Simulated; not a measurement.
# PbI₂: crystal structure

PbI₂, hexagonal, space group P6₃mc (No. 186), a = 4.465 Å and c = 13.661 Å. The picture shows the structure after relaxing cell and atoms with LDA.

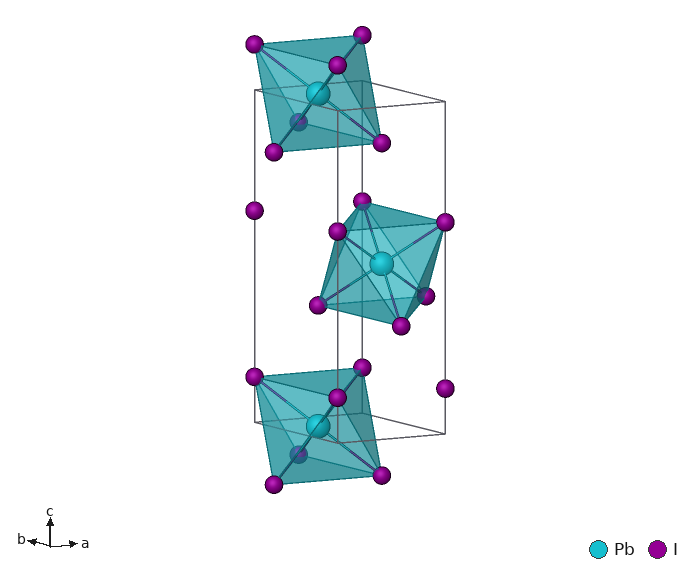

The Pb atoms sit inside the shaded polyhedra. The frame is the conventional cell. Atoms beyond the cell are drawn where they complete the neighbours of those inside.

Each Pb has six I neighbours, 3.18 Å away, at the corners of an octahedron. The PbI₆ octahedra share edges with one another. Each I is bound to three Pb. The bonds drawn link the atoms into layers; none run from one layer to the next.

With 2 formula units in a cell of 235.8 Å³ the density is 6.49 g/cm³. PbI₂ normally takes another structure (P3̄m1).

Run time: 59 s on 1 thread of Intel Xeon 6975P-C (Granite Rapids), shared host (cell relaxation, LDA, PbI2, 6 atoms, k-mesh 7×7×2, cutoff 420 eV).
